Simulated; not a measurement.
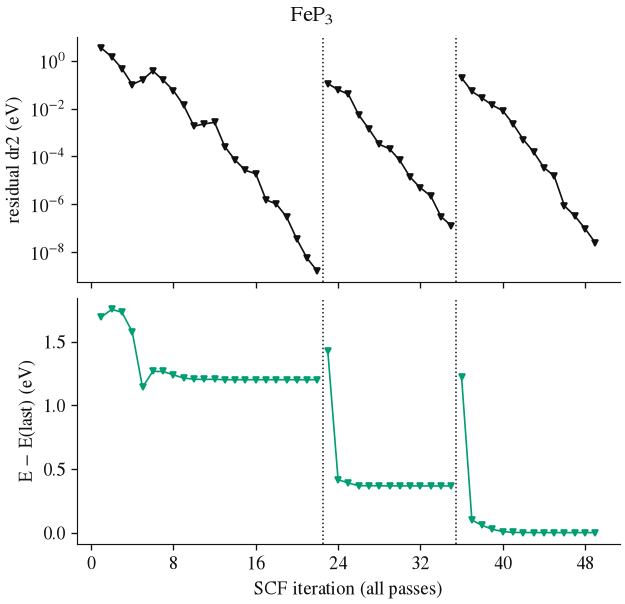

Plot: SCF iterations of a calculation: density residual dr2, Harris–Foulkes energy less its last value. FeP$_{3}$ (R-3m, 8 atoms in the cell); DFT r2SCAN, scalar-relativistic, plane waves, PAW; cutoff 500 eV, 6×6×6 k-mesh, Gaussian smearing of 0.1 eV, collinear spins. Each stretch between dotted lines is the SCF of one geometry step of a relaxation. dr2 is the charge part; the magnetisation has a residual of its own.

It was still iterating, at step 49, when the time limit ended it. There are 3 passes, of 22, 13 and 14 iterations. In pass 3, the residual is still falling at the last step (down to 2.4 × 10⁻⁸). The residual starts near 3 and ends near 2 × 10⁻⁸ eV.

The r2SCAN cell relaxation behind this (8 atoms in its input) was stopped at its time limit after 8.9 min of wall time on 2 threads of AMD EPYC (Zen 3), with a peak memory of 0.98 GiB. The host was shared, and the program was a development build.
